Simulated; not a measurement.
Input file:

```
crystal:
  lattice:
    - [-1.4844496776, 1.4844496776, 1.4844496776]
    - [1.4844496776, -1.4844496776, 1.4844496776]
    - [1.4844496776, 1.4844496776, -1.4844496776]
  atoms:
    - { symbol: Cr, position: [0.0, 0.0, 0.0], spin: 3.0 }
hamiltonian:
  xc: pbe
  pseudopotentials: { kind: paw }
magnetization:
  spin_polarized: true
kpoints:
  mp_grid: { grid: [12, 12, 12] }
scf:
  occupations: { method: gaussian, width: 0.016 }
output:
  forces: true
  stress: true
  eigenvalues: true
  write_density: true
  write_potential: true
  elf: true
  volumetric_format: npy
```

Launched as:

```sh
dft run input.yaml --threads 2 --pin off --max-ram 5632MiB --backend cpu --events-out ev --progress --plain --runs-dir out
```

Below, planes, directions and counts refer to the conventional cell (a = 2.97 Å, b = 2.97 Å, c = 2.97 Å, α = 90.00°, β = 90.00°, γ = 90.00°).

Space group Im-3m; a structure from a database of computed crystals, not necessarily the ambient phase; computed pressure about −25 GPa in this cell; the program warned that a starting moment wasn't kept; spin-polarised, but the moments vanished.

Level of theory: the program Kohn-Sham DFT of a periodic cell, PBE, built-in PAW.

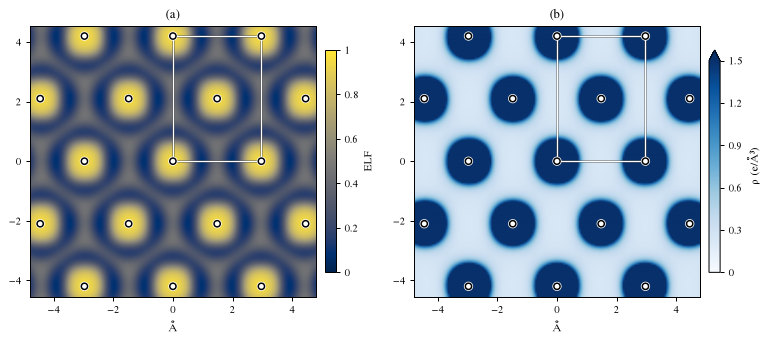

Cr. (a) electron localisation function; (b) valence pseudo-density on the (110) plane of the conventional cell. Circles mark the nuclei in the plane (Cr).

The density is the valence pseudo-density of a PAW calculation; it isn't the true density close to the nuclei.

Q: Read the bonding off the picture.

A:
- Atoms in the plane: Cr.
- Cr–Cr (2.57 Å): ρ at the midpoint is about 0.32 e/Å³; the ELF is about 0.30 at the midpoint: no shared electron pair shows on this line.
- Between the atoms the lowest density in this plane is 0.23 e/Å³.
- The features right at Cr lie inside the PAW spheres, where the map follows smoothed inner orbitals and isn't to be read closely.

Timing: the PBE single point behind this needed 2.4 s (wall time) on 2 threads of Intel Xeon at 2.7 GHz, with a peak memory of 0.32 GiB. The host was shared, so the time is rough. The program was a development build.
